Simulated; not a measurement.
In doubt: masses and optical values from hybrid runs of this build are listed as unsure (in some of the runs), which bears on the screening that GW takes from such a start.

TlGaSe2 (I4/mcm), computed twice by G0W0.

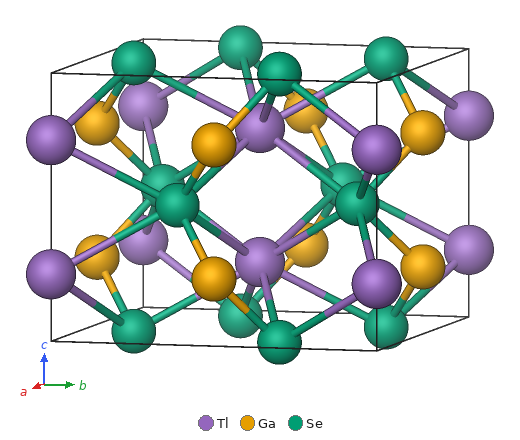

The structure (thallium purple, gallium orange, selenium teal). Some periodic images of atoms are drawn too.

The structure is tetragonal, space group I4/mcm (No. 140). The conventional cell has a = 8.053 Å, b = 8.053 Å, c = 6.417 Å, α = 90.00°, β = 90.00°, γ = 90.00°. Tl has 2 Tl at 3.21 Å and 8 Se at 3.44 Å nearest. Ga has 4 Se at 2.40 Å nearest. Nearest to Se lie 2 Ga at 2.40 Å and 4 Tl at 3.44 Å. Farther neighbours and most contacts between anions are not listed.

```xyz
8
Lattice="-4.0265 4.0265 3.2085 4.0265 -4.0265 3.2085 4.0265 4.0265 -3.2085" Properties=species:S:1:pos:R:3 pbc="T T T"
Tl    0.0000    0.0000    1.6042
Tl    0.0000    0.0000    4.8127
Ga    0.0000    4.0265    1.6042
Ga    4.0265    0.0000    1.6042
Se    1.2643    5.2908    0.0000
Se    2.7622    1.2643    0.0000
Se    2.7622   -1.2643    3.2085
Se    1.2643    2.7622    3.2085
```

The cell and positions come from the Crystallography Open Database and are kept as given unless a step says otherwise. Spin-orbit coupling is left out unless a run names it. PAW set soft_2, made with PBE.

The first (start HSE06, 4×4×4 mesh, 956 empty bands, screening to 160 eV; 1 × NVIDIA H100 80GB HBM3 (shared by 3 runs) with 3 threads of AMD EPYC 7R13 (Zen 3), shared host) gave, on its mesh: starting gap 0.99 eV, G0W0 gap 1.44 eV, RPA ε∞ (mean) 6.81, 3.3 min.

The second gave: starting gap 0.46 eV, G0W0 gap 1.12 eV, RPA ε∞ (mean) 8.92, 85 s.

Q: What was changed in the input? Choose among start, files, mesh, bands and cutoff, frequency model or another key.

Changed: start from HSE06 to PBE and frequency model from contour deformation to plasmon pole. A jump of this size in the start, with ε∞ moving the other way, marks another functional. Other changes could give like numbers; this is the one that was made.

Limits: not at the basis limit; no spin-orbit coupling.

[Paths, hosts, dates, memory and timing lines, banners, echoed tables and standing remarks are left out of the program output.]

[Logs are printed without paths, hosts, clocks, repeated set-up lines and the standing remarks that a program may print on its own settings, such as how far it seeks lower states.]

[Runs of the session that timed out or met a known fault of the program may be left out.]

[Cells called generated may have been cut or substituted from an entry of the Crystallography Open Database or the Materials Project.]

[Hosts, paths, dates, database ids (printed as entryN), source tags and the programs' standing remarks are cut or masked in the printed files.]
